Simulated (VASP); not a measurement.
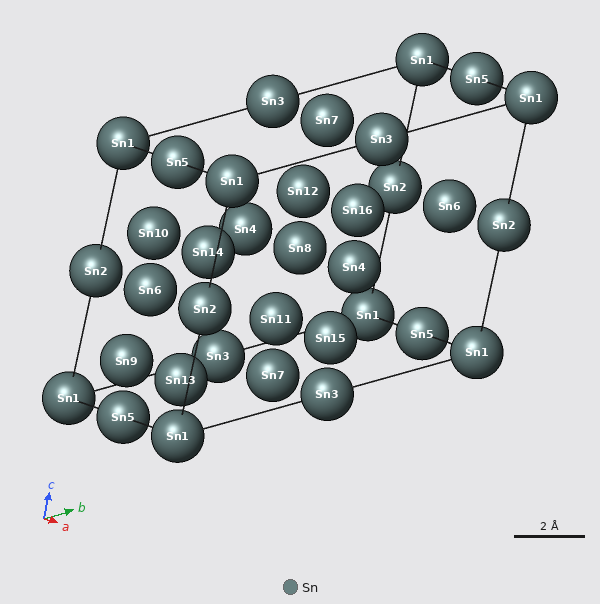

*The structure (spheres-only view of the cell of the calculation, seen slightly off an axis; atoms are numbered from 1 in the order of the input).*

## Core levels calculation of Sn (part 1 of 3)

- system: Sn (Fd-3m, 16 atoms in the cell)
- method: Kohn-Sham DFT of a periodic cell, PBEsol, VASP PAW PBE potentials, recommended, no spin polarisation (VASP 6.6.1)

The structure derives from an entry of the Crystallography Open Database.

OSZICAR:
```
N       E                     dE             d eps       ncg     rms          rms(c)
DAV:   1     0.284456411214E+04    0.28446E+04   -0.10410E+05  2208   0.248E+03
DAV:   2     0.412316970609E+03   -0.24322E+04   -0.23881E+04  2144   0.718E+02
DAV:   3    -0.141517799974E+03   -0.55383E+03   -0.52274E+03  2286   0.263E+02
DAV:   4    -0.194159039360E+03   -0.52641E+02   -0.51104E+02  2424   0.837E+01
DAV:   5    -0.196213222866E+03   -0.20542E+01   -0.20369E+01  2472   0.159E+01    0.995E+00
DAV:   6    -0.195645314986E+03    0.56791E+00   -0.13605E+00  3014   0.553E+00    0.510E+00
DAV:   7    -0.195360636599E+03    0.28468E+00   -0.61106E-01  2318   0.402E+00    0.787E-01
DAV:   8    -0.195362235492E+03   -0.15989E-02   -0.74231E-02  3158   0.179E+00    0.331E-01
DAV:   9    -0.195365392031E+03   -0.31565E-02   -0.14128E-02  2430   0.735E-01    0.136E-01
DAV:  10    -0.195366242456E+03   -0.85043E-03   -0.15892E-03  2446   0.282E-01    0.554E-02
DAV:  11    -0.195366430843E+03   -0.18839E-03   -0.32400E-04  2950   0.105E-01    0.227E-02
DAV:  12    -0.195366465802E+03   -0.34959E-04   -0.52494E-05  2968   0.355E-02    0.805E-03
DAV:  13    -0.195366469321E+03   -0.35188E-05   -0.11335E-05  2314   0.158E-02    0.322E-03
DAV:  14    -0.195366469943E+03   -0.62251E-06   -0.14290E-06  1584   0.136E-02
   1 F= -.19536647E+03 E0= -.19536641E+03  d E =-.191814E-03
```

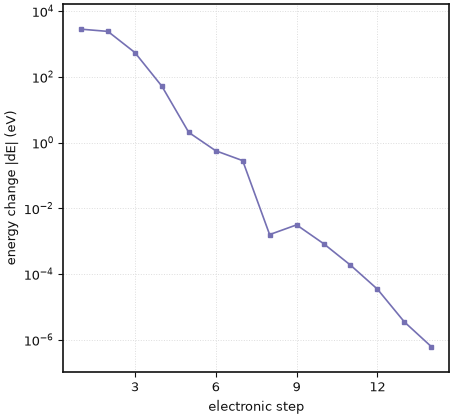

*Convergence of the self-consistent field: energy change |dE| against the electronic step.*

It takes 14 electronic steps.

Parts of OUTCAR:
```
SYSTEM = Sn
   EDIFF = 1E-6
   ENCUT = 520
   GGA = PS
   ISIF = 2
   ISMEAR = 1
   LASPH = .True.
   LREAL = .False.
   NELECT = 224.5
   NELM = 60
   PREC = Accurate

 ion  position               nearest neighbor table
   1  0.000  0.000  0.000-   9 2.80  10 2.80  11 2.80  13 2.80
   2  0.000  0.000  0.500-   9 2.80  10 2.80  12 2.80  14 2.80
   3  0.000  0.500  0.000-   9 2.80  11 2.80  12 2.80  15 2.80
   4  0.000  0.500  0.500-  10 2.80  11 2.80  12 2.80  16 2.80
   5  0.500  0.000  0.000-   9 2.80  13 2.80  14 2.80  15 2.80
   6  0.500  0.000  0.500-  10 2.80  13 2.80  14 2.80  16 2.80
   7  0.500  0.500  0.000-  11 2.80  13 2.80  15 2.80  16 2.80
   8  0.500  0.500  0.500-  12 2.80  14 2.80  15 2.80  16 2.80
   9  0.125  0.125  0.125-   1 2.80   2 2.80   3 2.80   5 2.80
  10  0.125  0.125  0.625-   1 2.80   2 2.80   4 2.80   6 2.80
  11  0.125  0.625  0.125-   1 2.80   3 2.80   4 2.80   7 2.80
  12  0.125  0.625  0.625-   2 2.80   3 2.80   4 2.80   8 2.80
  13  0.625  0.125  0.125-   1 2.80   5 2.80   6 2.80   7 2.80
  14  0.625  0.125  0.625-   2 2.80   5 2.80   6 2.80   8 2.80
  15  0.625  0.625  0.125-   3 2.80   5 2.80   7 2.80   8 2.80
  16  0.625  0.625  0.625-   4 2.80   6 2.80   7 2.80   8 2.80

  LATTYP: Found a face centered cubic cell.
 ALAT       =    12.9333712000

  Lattice vectors:

 A1 = (   0.0000000000,   6.4666856000,   6.4666856000)
 A2 = (   6.4666856000,   0.0000000000,   6.4666856000)
 A3 = (   6.4666856000,   6.4666856000,   0.0000000000)

Analysis of symmetry for initial positions (statically):
=====================================================================
 Subroutine PRICEL returns:
 Original cell was already a primitive cell.

 Routine SETGRP: Setting up the symmetry group for a
 face centered cubic supercell.

 Subroutine GETGRP returns: Found 24 space group operations
 (whereof 24 operations were pure point group operations)
 out of a pool of 48 trial point group operations.

The static configuration has the point symmetry T_d .

Analysis of symmetry for dynamics (positions and initial velocities):
=====================================================================
 Subroutine PRICEL returns:
 Original cell was already a primitive cell.

 Routine SETGRP: Setting up the symmetry group for a
 face centered cubic supercell.

 Subroutine GETGRP returns: Found 24 space group operations
 (whereof 24 operations were pure point group operations)
 out of a pool of 48 trial point group operations.

The dynamic configuration has the point symmetry T_d .

 Subroutine INISYM returns: Found 24 space group operations
 (whereof 24 operations are pure point group operations),
 and found     1 'primitive' translations

----------------------------------------------------------------------------------------

                                     Primitive cell

  volume of cell :     540.8480

  direct lattice vectors                    reciprocal lattice vectors
     0.000000000  6.466685600  6.466685600    -0.077319361  0.077319361  0.077319361
     6.466685600  0.000000000  6.466685600     0.077319361 -0.077319361  0.077319361
     6.466685600  6.466685600  0.000000000     0.077319361  0.077319361 -0.077319361

  length of vectors
     9.145274479  9.145274479  9.145274479     0.133921062  0.133921062  0.133921062

  position of ions in fractional coordinates (direct lattice)
     0.000000000  0.000000000  0.000000000
     0.000000000  0.000000000  0.500000000
     0.000000000  0.500000000  0.000000000
     0.000000000  0.500000000  0.500000000
     0.500000000  0.000000000  0.000000000
     0.500000000  0.000000000  0.500000000
     0.500000000  0.500000000  0.000000000
     0.500000000  0.500000000  0.500000000
     0.125000000  0.125000000  0.125000000
     0.125000000  0.125000000  0.625000000
     0.125000000  0.625000000  0.125000000
     0.125000000  0.625000000  0.625000000
     0.625000000  0.125000000  0.125000000
     0.625000000  0.125000000  0.625000000
     0.625000000  0.625000000  0.125000000
     0.625000000  0.625000000  0.625000000

  ion indices of the primitive-cell ions
   primitive index   ion index
                 1           1
                 2           2
                 3           3
                 4           4
                 5           5
                 6           6
                 7           7
                 8           8
                 9           9
                10          10
                11          11
                12          12
                13          13
                14          14
                15          15
                16          16

----------------------------------------------------------------------------------------

 KPOINTS: k-points

Automatic generation of k-mesh.
 Grid dimensions read from file:
 generate k-points for:    4    4    4

 Generating k-lattice:

  Cartesian coordinates                     Fractional coordinates (reciprocal lattice)
    -0.019329840  0.019329840  0.019329840     0.250000000  0.000000000  0.000000000
     0.019329840 -0.019329840  0.019329840     0.000000000  0.250000000  0.000000000
     0.019329840  0.019329840 -0.019329840     0.000000000  0.000000000  0.250000000

  Length of vectors
     0.033480266  0.033480266  0.033480266

  Shift w.r.t. Gamma in fractional coordinates (k-lattice)
     0.000000000  0.000000000  0.000000000

 Subroutine IBZKPT returns following result:
 ===========================================

 Found      8 irreducible k-points:

 Following reciprocal coordinates:
            Coordinates               Weight
  0.000000  0.000000  0.000000      1.000000
  0.250000  0.000000  0.000000      8.000000
  0.500000  0.000000  0.000000      4.000000
  0.250000  0.250000  0.000000      6.000000
  0.500000  0.250000  0.000000     24.000000
 -0.250000  0.250000  0.000000     12.000000
  0.500000  0.500000  0.000000      3.000000
 -0.250000  0.500000  0.250000      6.000000
   k-points           NKPTS =      8   k-points in BZ     NKDIM =      8   number of bands    NBANDS=    134
   number of dos      NEDOS =    301   number of ions     NIONS =     16
   total plane-waves  NPLWV = 343000
   dimension x,y,z NGX =    70 NGY =   70 NGZ =   70
   dimension x,y,z NGXF=   140 NGYF=  140 NGZF=  140
   ions per type =               1  15
   NGX,Y,Z   is equivalent  to a cutoff of  12.72, 12.72, 12.72 a.u.
   NGXF,Y,Z  is equivalent  to a cutoff of  25.45, 25.45, 25.45 a.u.
 SYSTEM =  Sn
   PREC   = accura    normal or accurate (medium, high low for compatibility)
   ISTART =      0    job   : 0-new  1-cont  2-samecut
   ICHARG =      2    charge: 1-file 2-atom 10-const
   ISPIN  =      1    spin polarized calculation?
   LNONCOLLINEAR =      F non collinear calculations
   LSORBIT =      F    spin-orbit coupling
   LASPH  =      T    aspherical Exc in radial PAW
   ENCUT  =  520.0 eV  38.22 Ry    6.18 a.u.  17.00 17.00 17.00*2*pi/ulx,y,z
   NELM   =     60;   NELMIN=  2; NELMDL= -5     # of ELM steps
   EDIFF  = 0.1E-05   stopping-criterion for ELM
   LREAL  =      F    real-space projection
   EDIFFG = 0.1E-04   stopping-criterion for IOM
   NSW    =      0    number of steps for IOM
   IBRION =     -1    ionic relax: 0-MD 1-quasi-New 2-CG
   NFREE  =      0    steps in history (QN), initial steepest desc. (CG)
   ISIF   =      2    stress and relaxation
   ISYM   =      2    0-nonsym 1-usesym 2-fastsym
   POTIM  = 0.5000    time-step for ionic-motion
   TEBEG  =    0.0;   TEEND  =   0.0 temperature during run
   PSTRESS=    0.0 pullay stress
   NELECT =     224.5000    total number of electrons
   NUPDOWN=      -1.0000    fix difference up-down
   EMIN   =  10.00;   EMAX   =-10.00  energy-range for DOS
   EFERMI =   0.00;   METHOD = LEGACY
   ISMEAR =     1;   SIGMA  =   0.10  broadening in eV -4-tet -1-fermi 0-gaus
   EFERMI_NEDOS =   21; number of points for ismear=-14 and -15
   IALGO  =     38    algorithm
   IMIX   =      4    mixing-type and parameters
     AMIX     =   0.40;   BMIX     =  1.00
     AMIX_MAG =   1.60;   BMIX_MAG =  1.00
  volume/ion in A,a.u.               =      33.80       228.11
  Fermi-wavevector in a.u.,A,eV,Ry     =   1.221205  2.307743 20.290931  1.491341
  Thomas-Fermi vector in A             =   2.356395
   LORBIT       =      0    0 simple, 1 ext, 2 COOP (PROOUT), +10 PAW based schemes
   GGA     = PS    functional components
   LHFCALC =     F    Hartree Fock is set to
   AEXX    =    0.0000 exact exchange contribution
   IVDW    =     0    specifies the selected vdW correction
   LEPSILON=     F    determine dielectric tensor
   LRPA    =     F    only Hartree local field effects (RPA)
 non-spin polarized calculation
 Methfessel and Paxton  Order N= 1 SIGMA  =   0.10
  energy-cutoff  :      520.00
  volume of cell :      540.85
 maximum number of plane-waves:     14624
 NGX is ok and might be reduce to    70
   NGX = 33   NGY = 33   NGZ = 33

 number of electron     224.4999991 magnetization

 Free energy of the ion-electron system (eV)
  ---------------------------------------------------
  ext. energy  EPLUGINS =         0.00000000
  ---------------------------------------------------
  free energy    TOTEN  =      -195.36646994 eV

  energy without entropy =     -195.36627813  energy(sigma->0) =     -195.36640601

 the core state eigenenergies are
   1-  1s -29032.9655  2s  -4402.7014  2p  -3954.8201  3s   -856.9438  3p   -710.6128
       3d   -486.9430  4s   -131.1304  4p    -86.1475
   2-  1s -28997.2779  2s  -4368.8006  2p  -3920.4197  3s   -834.9940  3p   -688.5417
       3d   -463.2614  4s   -123.8362  4p    -79.6047
   3-  1s -28997.2779  2s  -4368.8006  2p  -3920.4197  3s   -834.9940  3p   -688.5417
       3d   -463.2614  4s   -123.8362  4p    -79.6047
   4-  1s -28997.2779  2s  -4368.8006  2p  -3920.4197  3s   -834.9940  3p   -688.5417
       3d   -463.2614  4s   -123.8362  4p    -79.6047
   5-  1s -28997.2779  2s  -4368.8006  2p  -3920.4197  3s   -834.9940  3p   -688.5417
       3d   -463.2614  4s   -123.8362  4p    -79.6047
   6-  1s -28997.2779  2s  -4368.8006  2p  -3920.4197  3s   -834.9940  3p   -688.5417
       3d   -463.2614  4s   -123.8362  4p    -79.6047
   7-  1s -28997.2779  2s  -4368.8006  2p  -3920.4197  3s   -834.9940  3p   -688.5417
       3d   -463.2614  4s   -123.8362  4p    -79.6047
   8-  1s -28997.2200  2s  -4368.7424  2p  -3920.3614  3s   -834.9357  3p   -688.4833
       3d   -463.2030  4s   -123.7775  4p    -79.5459
   9-  1s -28997.3786  2s  -4368.9001  2p  -3920.5193  3s   -835.0944  3p   -688.6421
       3d   -463.3616  4s   -123.9386  4p    -79.7075
  10-  1s -28997.3786  2s  -4368.9001  2p  -3920.5193  3s   -835.0944  3p   -688.6421
       3d   -463.3616  4s   -123.9386  4p    -79.7075
  11-  1s -28997.3786  2s  -4368.9001  2p  -3920.5193  3s   -835.0944  3p   -688.6421
       3d   -463.3616  4s   -123.9386  4p    -79.7075
  12-  1s -28997.2380  2s  -4368.7604  2p  -3920.3795  3s   -834.9538  3p   -688.5015
       3d   -463.2212  4s   -123.7959  4p    -79.5644
  13-  1s -28997.3786  2s  -4368.9001  2p  -3920.5193  3s   -835.0944  3p   -688.6421
       3d   -463.3616  4s   -123.9386  4p    -79.7075
  14-  1s -28997.2380  2s  -4368.7604  2p  -3920.3795  3s   -834.9538  3p   -688.5015
       3d   -463.2212  4s   -123.7959  4p    -79.5644
  15-  1s -28997.2380  2s  -4368.7604  2p  -3920.3795  3s   -834.9538  3p   -688.5015
       3d   -463.2212  4s   -123.7959  4p    -79.5644
  16-  1s -28997.2380  2s  -4368.7604  2p  -3920.3795  3s   -834.9538  3p   -688.5015
       3d   -463.2212  4s   -123.7959  4p    -79.5644

 E-fermi :   5.7848     XC(G=0):  -9.1190     alpha+bet :-10.7132

 val. band max:        5.7576161225   @ k =   0.5000   0.0000   0.0000
 cond. band min:       5.9807847582   @ k =   0.5000   0.0000   0.0000
 fundamental gap:      0.2231686357
 Fermi energy:         5.7847564129

 k-point     1 :       0.0000    0.0000    0.0000
  band No.  band energies     occupation
      1     -20.7906      2.00000
      2     -20.7906      2.00000
      3     -20.7906      2.00000
      4     -20.7652      2.00000
      5     -20.7652      2.00000
      6     -16.0704      2.00000
      7     -16.0704      2.00000
      8     -16.0704      2.00000
      9     -16.0335      2.00000
     10     -16.0335      2.00000
     11     -16.0335      2.00000
     12     -16.0301      2.00000
     13     -16.0301      2.00000
     14     -15.9966      2.00000
     15     -15.9937      2.00000
     16     -15.9937      2.00000
     17     -15.9937      2.00000
     18     -15.9891      2.00000
     19     -15.9891      2.00000
     20     -15.9891      2.00000
     21     -15.9572      2.00000
     22     -15.9572      2.00000
     23     -15.9572      2.00000
     24     -15.9232      2.00000
     25     -15.9232      2.00000
     26     -15.9221      2.00000
     27     -15.9221      2.00000
     28     -15.9221      2.00000
     29     -15.8853      2.00000
     30     -15.8853      2.00000
     31     -15.8853      2.00000
     32     -15.8829      2.00000
     33     -15.8792      2.00000
     34     -15.8792      2.00000
     35     -15.8593      2.00000
     36     -15.8593      2.00000
     37     -15.8593      2.00000
     38     -15.8339      2.00000
     39     -15.8339      2.00000
     40     -15.8339      2.00000
     41     -15.8135      2.00000
     42     -15.8135      2.00000
     43     -15.7638      2.00000
     44     -15.7638      2.00000
     45     -15.7638      2.00000
     46     -15.7393      2.00000
     47     -15.7124      2.00000
     48     -15.7124      2.00000
     49     -15.6867      2.00000
     50     -15.6823      2.00000
     51     -15.6823      2.00000
     52     -15.6823      2.00000
     53     -15.6495      2.00000
     54     -15.6495      2.00000
     55     -15.6435      2.00000
     56     -15.6435      2.00000
     57     -15.6435      2.00000
     58     -15.6367      2.00000
     59     -15.6367      2.00000
     60     -15.6367      2.00000
     61     -15.6219      2.00000
     62     -15.6219      2.00000
     63     -15.6219      2.00000
     64     -15.6120      2.00000
     65     -15.5642      2.00000
     66     -15.5642      2.00000
     67     -15.5641      2.00000
     68     -15.5641      2.00000
     69     -15.5641      2.00000
     70     -15.5508      2.00000
     71     -15.5508      2.00000
     72     -15.5508      2.00000
     73     -15.5307      2.00000
     74     -15.5307      2.00000
     75     -15.4938      2.00000
     76     -15.4938      2.00000
     77     -15.4938      2.00000
     78     -15.4815      2.00000
     79     -15.4815      2.00000
     80     -15.4815      2.00000
     81      -5.1894      2.00000
     82      -3.7956      2.00000
     83      -3.4333      2.00000
     84      -3.4333      2.00000
     85      -3.4333      2.00000
     86      -2.2719      2.00000
     87      -1.9766      2.00000
     88      -1.9766      2.00000
     89      -1.9766      2.00000
     90      -1.9317      2.00000
     91      -1.9317      2.00000
     92      -0.8399      2.00000
     93      -0.7681      2.00000
     94      -0.7681      2.00000
     95      -0.7681      2.00000
     96       2.9727      2.00000
     97       2.9727      2.00000
     98       2.9727      2.00000
     99       3.1244      2.00000
    100       3.1244      2.00000
    101       3.1244      2.00000
    102       4.3174      2.00000
    103       4.3174      2.00000
    104       4.3174      2.00000
    105       4.4908      2.00000
    106       4.4908      2.00000
    107       4.4947      2.00000
    108       4.4947      2.00000
    109       4.4947      2.00000
    110       4.8435      2.00000
    111       5.4329      2.00001
    112       5.5459      2.00376
    113       5.5459      2.00376
    114       5.5459      2.00376
    115       5.6614      2.07089
    116       5.6614      2.07089
    117       5.6614      2.07089
    118       6.3202     -0.00000
    119       6.3228     -0.00000
    120       6.3228     -0.00000
    121       6.3228     -0.00000
    122       6.3404     -0.00000
    123       6.3404     -0.00000
    124       7.7111     -0.00000
```

Run time: the VASP run behind this (16 atoms in its input) took 12 min of wall time on one MPI rank of Intel Xeon Platinum 8488C (Sapphire Rapids). The command was `mpirun -np 1 vasp_std > vasp.out`. The host was shared with other jobs, which can slow a run.
